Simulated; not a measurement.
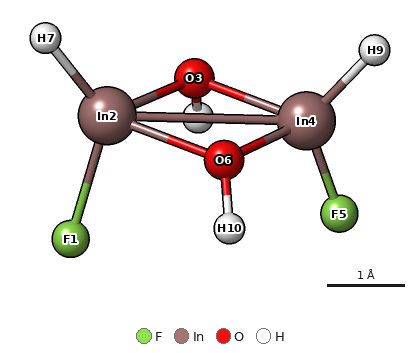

Fig. 1: The structure as given in the input (ball-and-stick view, seen at a tilt; atoms are numbered from 1 in the order of the input). Sticks mark near contacts.

# Single-point calculation, with input and output: In₂H₄O₂F₂

System: In₂H₄O₂F₂.
Method: RKS B2PLYP/def2-TZVP.

Some settings of this run were made unusual or wrong on purpose. The geometry was changed on purpose from one at this level: PBE0-D4/def2-TZVP.

## Log
```
Functional definition: B2PLYP
  name "B2PLYP"
  cite "Grimme, J. Chem. Phys. 124, 034108 (2006) doi:10.1063/1.2148954"
  cite "Becke, Phys. Rev. A 38, 3098 (1988) doi:10.1103/PhysRevA.38.3098"
  cite "Lee, Yang & Parr, Phys. Rev. B 37, 785 (1988) doi:10.1103/PhysRevB.37.785"
  parameter a = 0.53
  parameter c = 0.27
  exchange = (1 - a)*b88_x + a*exact_x
  correlation = (1 - c)*lyp_c + c*(mp2_os + mp2_ss)
4745 factors; integrals over basis functions are off by at most 5.6e-9 eV
mean field evaluation 1: about -19883.1323 eV, gradient 9.3e1 eV
mean field evaluation 2: about -19883.7180 eV, gradient 9.3e1 eV
mean field evaluation 4: about -19895.3404 eV, gradient 6.3e0 eV
mean field evaluation 8: about -19895.4426 eV, gradient 7.6e-1 eV
mean field evaluation 16: about -19895.4434 eV, gradient 3.0e-4 eV
mean field -19895.44337000 eV, -731.1440582318 hartree, gradient 8.7e-8 eV, S^2 0.000000; 0 other end points of the search recorded, 0 dependent functions left out
12 core orbitals not correlated: weight in the atoms' cores, before any rotation towards them, 0.997 or more for the frozen orbitals, at most 0.002 for the correlated occupied ones
reference -19895.44340127 eV, -731.1440593809 hartree; 28, 28 occupied and 208, 208 virtual orbitals, 4745 factors
second order -50.99364566 eV of doubles, -0.00000000 eV of singles
Total energy: -19909.21168560 eV, -731.6500344975 hartree
```

The run was set up as follows.

## Input file
```yaml
crystal:
  periodic: [false, false, false]
  atoms:
    - {symbol: F, position_ang: [-0.053871, -1.041206, -2.021688]}
    - {symbol: In, position_ang: [0.959381, -0.839846, -0.598927]}
    - {symbol: O, position_ang: [-0.225180, -0.957085, 0.717921]}
    - {symbol: In, position_ang: [-0.568487, 0.743828, 0.873174]}
    - {symbol: F, position_ang: [-1.791399, 1.061353, 0.267016]}
    - {symbol: O, position_ang: [0.487705, 0.839157, -0.400504]}
    - {symbol: H, position_ang: [2.345002, -1.284923, -0.388718]}
    - {symbol: H, position_ang: [-0.968815, -1.159167, 0.482729]}
    - {symbol: H, position_ang: [-0.084067, 1.445504, 1.965202]}
    - {symbol: H, position_ang: [0.168547, 1.295283, -1.137900]}
basis:
  gaussian: {orbitals: def2-TZVP}
hamiltonian: {xc: {name: B2PLYP}}
accuracy: high
```

Launch command:
```bash
dft run in.yaml --threads 4 --pin off --events-out ev --progress --plain --max-ram 11315MiB
```

## Outcome

| quantity | value |
| --- | --- |
| outcome | converged |
| total energy | −19909.2117 eV |
| mean-field energy | −19895.4434 eV |
| SCF solution under orbital rotations | stable |
| hardware | 4 threads of Arm Neoverse V2, 23 GiB of memory available, shared host |
| wall time | 32 s (CPU time 2 min) |
| peak memory | 2.2 GiB |

## What went wrong

A setting was made wrong on purpose: squeeze. The run converged all the same; its numbers are those of the faulty input and shouldn't be used.
